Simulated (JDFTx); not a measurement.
Run report: AgCl, band-structure run

The run: band-structure run of AgCl (Fm-3m, 2 atoms in the cell). Method and program: Kohn-Sham DFT of a periodic cell, PBE, PseudoDojo-SR-PBE-0.5-standard, no spin polarisation (JDFTx 1.7.0 (patched build)).

The structure derives from an entry of the Crystallography Open Database.

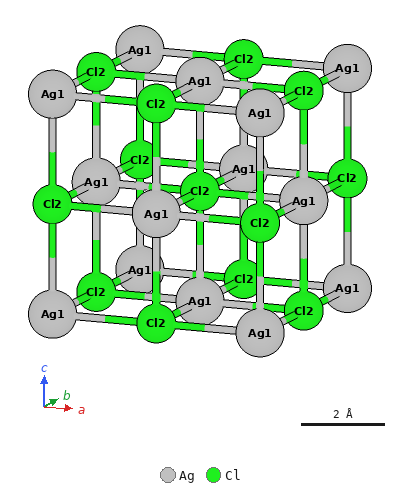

The input geometry (ball-and-stick view of the cell 4 times as large as that of the calculation, set on its symmetry axes, seen slightly off an axis; atoms are numbered from 1 in the order of the input). Near neighbours in the crystal (not all of them lie inside the picture): Ag has 6 Cl at 2.73 to 2.74 Å; Cl has 6 Ag at 2.73 to 2.74 Å.

## The input
```
include AgCl.lattice
coords-type Lattice
include AgCl.ionpos

ion-species pseudo/Ag.upf
ion-species pseudo/Cl.upf
elec-cutoff 41 328
elec-ex-corr gga-PBE
elec-smearing Fermi 0.0018374661
elec-n-bands 19
electronic-minimize nIterations 30 energyDiffThreshold 1e-06
davidson-band-ratio 1.3
forces-output-coords Cartesian
include path.kpoints
symmetries none
fix-electron-density run.$VAR

dump-name bands.$VAR
dump End Ecomponents EigStats BandEigs Kpoints Forces
```

## File AgCl.lattice
```
lattice \
    0.0000000000     5.1684009509     5.1684009509 \
    5.1684009509     0.0000000000     5.1684009509 \
    5.1684009509     5.1684009509     0.0000000000
```

## File AgCl.ionpos
```
ion Ag     0.0000000000     0.0000000000     0.0000000000 1
ion Cl     0.5000000000     0.5000000000     0.5000000000 1
```

## File path.kpoints
```
kpoint +0.0000000000 +0.0000000000 +0.0000000000 0.020000000000
kpoint +0.0714285714 +0.0000000000 +0.0714285714 0.020000000000
kpoint +0.1428571429 +0.0000000000 +0.1428571429 0.020000000000
kpoint +0.2142857143 +0.0000000000 +0.2142857143 0.020000000000
kpoint +0.2857142857 +0.0000000000 +0.2857142857 0.020000000000
kpoint +0.3571428571 +0.0000000000 +0.3571428571 0.020000000000
kpoint +0.4285714286 +0.0000000000 +0.4285714286 0.020000000000
kpoint +0.5000000000 +0.0000000000 +0.5000000000 0.020000000000
kpoint +0.5000000000 +0.0833333333 +0.5833333333 0.020000000000
kpoint +0.5000000000 +0.1666666667 +0.6666666667 0.020000000000
kpoint +0.5000000000 +0.2500000000 +0.7500000000 0.020000000000
kpoint +0.4375000000 +0.3125000000 +0.7500000000 0.020000000000
kpoint +0.3750000000 +0.3750000000 +0.7500000000 0.020000000000
kpoint +0.3281250000 +0.3281250000 +0.6562500000 0.020000000000
kpoint +0.2812500000 +0.2812500000 +0.5625000000 0.020000000000
kpoint +0.2343750000 +0.2343750000 +0.4687500000 0.020000000000
kpoint +0.1875000000 +0.1875000000 +0.3750000000 0.020000000000
kpoint +0.1406250000 +0.1406250000 +0.2812500000 0.020000000000
kpoint +0.0937500000 +0.0937500000 +0.1875000000 0.020000000000
kpoint +0.0468750000 +0.0468750000 +0.0937500000 0.020000000000
kpoint +0.0000000000 +0.0000000000 +0.0000000000 0.020000000000
kpoint +0.0833333333 +0.0833333333 +0.0833333333 0.020000000000
kpoint +0.1666666667 +0.1666666667 +0.1666666667 0.020000000000
kpoint +0.2500000000 +0.2500000000 +0.2500000000 0.020000000000
kpoint +0.3333333333 +0.3333333333 +0.3333333333 0.020000000000
kpoint +0.4166666667 +0.4166666667 +0.4166666667 0.020000000000
kpoint +0.5000000000 +0.5000000000 +0.5000000000 0.020000000000
kpoint +0.5250000000 +0.4500000000 +0.5250000000 0.020000000000
kpoint +0.5500000000 +0.4000000000 +0.5500000000 0.020000000000
kpoint +0.5750000000 +0.3500000000 +0.5750000000 0.020000000000
kpoint +0.6000000000 +0.3000000000 +0.6000000000 0.020000000000
kpoint +0.6250000000 +0.2500000000 +0.6250000000 0.020000000000
kpoint +0.5625000000 +0.2500000000 +0.6875000000 0.020000000000
kpoint +0.5000000000 +0.2500000000 +0.7500000000 0.020000000000
kpoint +0.5000000000 +0.2916666667 +0.7083333333 0.020000000000
kpoint +0.5000000000 +0.3333333333 +0.6666666667 0.020000000000
kpoint +0.5000000000 +0.3750000000 +0.6250000000 0.020000000000
kpoint +0.5000000000 +0.4166666667 +0.5833333333 0.020000000000
kpoint +0.5000000000 +0.4583333333 +0.5416666667 0.020000000000
kpoint +0.5000000000 +0.5000000000 +0.5000000000 0.020000000000
kpoint +0.4791666667 +0.4791666667 +0.5416666667 0.020000000000
kpoint +0.4583333333 +0.4583333333 +0.5833333333 0.020000000000
kpoint +0.4375000000 +0.4375000000 +0.6250000000 0.020000000000
kpoint +0.4166666667 +0.4166666667 +0.6666666667 0.020000000000
kpoint +0.3958333333 +0.3958333333 +0.7083333333 0.020000000000
kpoint +0.3750000000 +0.3750000000 +0.7500000000 0.020000000000
kpoint +0.6250000000 +0.2500000000 +0.6250000000 0.020000000000
kpoint +0.5833333333 +0.1666666667 +0.5833333333 0.020000000000
kpoint +0.5416666667 +0.0833333333 +0.5416666667 0.020000000000
kpoint +0.5000000000 +0.0000000000 +0.5000000000 0.020000000000
```

Launched with:
```bash
jdftx -c 1 -i bands.in -o bands.out
```

## Output
```
*************** JDFTx 1.7.0 (patched build) ***************

Input parsed successfully to the following command list (including defaults):
[... the input with its defaults ...]

---------- Initializing the Grid ----------
R =
[            0       5.1684       5.1684  ]
[       5.1684            0       5.1684  ]
[       5.1684       5.1684            0  ]
unit cell volume = 276.12
G =
[  -0.607846   0.607846   0.607846  ]
[   0.607846  -0.607846   0.607846  ]
[   0.607846   0.607846  -0.607846  ]
Minimum fftbox size, Smin = [  60  60  60  ]
Chosen fftbox size, S = [  60  60  60  ]

---------- Initializing tighter grid for wavefunction operations ----------
R =
[            0       5.1684       5.1684  ]
[       5.1684            0       5.1684  ]
[       5.1684       5.1684            0  ]
unit cell volume = 276.12
G =
[  -0.607846   0.607846   0.607846  ]
[   0.607846  -0.607846   0.607846  ]
[   0.607846   0.607846  -0.607846  ]
Minimum fftbox size, Smin = [  44  44  44  ]
Chosen fftbox size, S = [  48  48  48  ]

---------- Exchange Correlation functional ----------
Initalized PBE GGA exchange.
Initalized PBE GGA correlation.

---------- Setting up pseudopotentials ----------
Width of ionic core gaussian charges (only for fluid interactions / plotting) set to 0

Reading pseudopotential file 'pseudo/Ag.upf':
  'Ag' pseudopotential, 'PBE' functional
  Generated using ONCVPSP code by D. R. Hamann
  19 valence electrons, 4 orbitals, 6 projectors, 1001 radial grid points, with lMax = 2
    4S    l: 0   occupation:  2.0   eigenvalue: -3.493089
    4P    l: 1   occupation:  6.0   eigenvalue: -2.152308
    4D    l: 2   occupation: 10.0   eigenvalue: -0.273545
    5S    l: 0   occupation:  1.0   eigenvalue: -0.161880
  Core radius for overlap checks: 1.53 bohrs.

Reading pseudopotential file 'pseudo/Cl.upf':
  'Cl' pseudopotential, 'PBE' functional
  Generated using ONCVPSP code by D. R. Hamann
  7 valence electrons, 2 orbitals, 6 projectors, 1001 radial grid points, with lMax = 2
    3S    l: 0   occupation:  2.0   eigenvalue: -0.760417
    3P    l: 1   occupation:  5.0   eigenvalue: -0.315867
  Core radius for overlap checks: 1.71 bohrs.

Initialized 2 species with 2 total atoms.

Folded 50 k-points by 1x1x1 to 50 k-points.

---------- Setting up k-points, bands, fillings ----------
No reducable k-points.
Computing the number of bands and number of electrons
Calculating initial fillings.
nElectrons:  26.000000   nBands: 19   nStates: 50

----- Setting up reduced wavefunction bases (one per k-point) -----
average nbasis = 3460.900 , ideal nbasis = 3462.329

---------- Setting up ewald sum ----------
Optimum gaussian width for ewald sums = 2.347398 bohr.
Real space sum over 1331 unit cells with max indices [  5  5  5  ]
Reciprocal space sum over 2197 terms with max indices [  6  6  6  ]

---------- Allocating electronic variables ----------
Reading n from file 'run.n' ... done
Initializing wave functions:  linear combination of atomic orbitals
Note: number of bands (19) exceeds available atomic orbitals (14)

----------- Band structure minimization -------------
Minimization will be done independently for each quantum number.

---- Minimization of quantum number:     0  [ +0.0000000 +0.0000000 +0.0000000 ]  0.040000000 ----
BandDavidson: Iter:   0  Eband: -0.046695676132551
BandDavidson: Iter:   1  Eband: -0.076836474262966  dEband: -3.014080e-02
BandDavidson: Iter:   2  Eband: -0.083886475253895  dEband: -7.050001e-03
BandDavidson: Iter:   3  Eband: -0.085969705170529  dEband: -2.083230e-03
[... 736 lines of inner loops ...]
BandDavidson: Iter:  10  Eband: -0.091418361029835  dEband: -2.278410e-06
BandDavidson: Iter:  11  Eband: -0.091419323865737  dEband: -9.628359e-07
BandDavidson: Converged (dEband<1.000000e-06)
	FillingsUpdate:  mu: +0.343230617  nElectrons: 26.000000

Dumping 'bands.eigStats' ...
	eMin: -2.977547 at state 20 ( [ +0.000000 +0.000000 +0.000000 ] spin 0 )
	HOMO: +0.325625 at state 39 ( [ +0.500000 +0.500000 +0.500000 ] spin 0 )
	mu  : +0.343231
	LUMO: +0.358939 at state 0 ( [ +0.000000 +0.000000 +0.000000 ] spin 0 )
	eMax: +0.877786 at state 6 ( [ +0.428571 +0.000000 +0.428571 ] spin 0 )
	HOMO-LUMO gap: +0.033314
	Optical gap  : +0.115057 at state 19 ( [ +0.046875 +0.046875 +0.093750 ] spin 0 )
Done!
```

## Summary

```csv
quantity,value
outcome,converged
space group (tolerance 0.01 Å),Fm-3m (225)
electrons treated,26
gap on the band path,0.91 eV
hardware,"1 thread of Arm Neoverse N1, 24 GiB of memory available, shared host"
wall time,84 s
peak memory,0.12 GiB
```
